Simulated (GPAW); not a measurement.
# The Li K absorption edge of BaLiF₃ with and without a core hole

BaLiF₃ in the cubic space group Pm3̄m, a = 3.989 Å. The nearest neighbours of the Li atom in question are six F at 1.99 Å. GPAW gave the spectrum, with LDA and dipole transitions into the empty bands. The lines are broadened by a Gaussian of 0.9 eV full width that widens to 3.5 eV at 25 eV.

Both curves are for the same site and scaled to the same mean over the first 20 eV, so a change of the whole doesn't show. Each counts energy from its own lowest empty level.

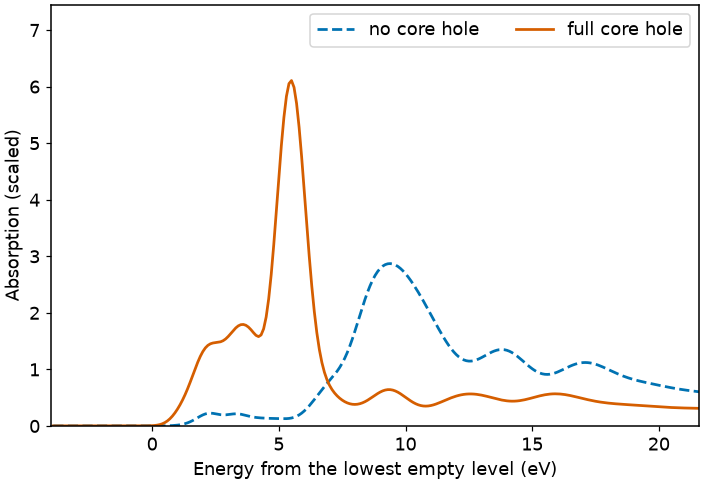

With the hole, the first 6 eV of the scaled curve hold 15.1 times the weight that they hold without it. Point by point the curves differ by up to 98 % of the greatest height. One expects this: the hole pulls the empty states of its own atom down. The cell is small for a core hole: its images are 5.6 Å away. At the upper end the intensity may be too low, as the partial waves used there are incomplete. Whether BaLiF₃ takes this structure at room conditions isn't tested here.

Unless a measurement is named, the values are calculated.

Measured cost of the runs behind these results (GPAW, LDA, BaLiF3, cutoff 500 eV), all on 2 MPI ranks of Arm Neoverse V2, shared host:

| run | atoms | k-mesh | spectrum's k-mesh | empty bands | core hole | wall time |
| --- | --- | --- | --- | --- | --- | --- |
| SCF | 5 | 6×6×6 | – | – | – | 6.6 s |
| core-level spectrum | 5 | 6×6×6 | 6×6×6 | 41 | – | 19 s |
| core-level spectrum | 10 | 5×5×5 | 6×6×6 | 79 | FCH | 73 s |
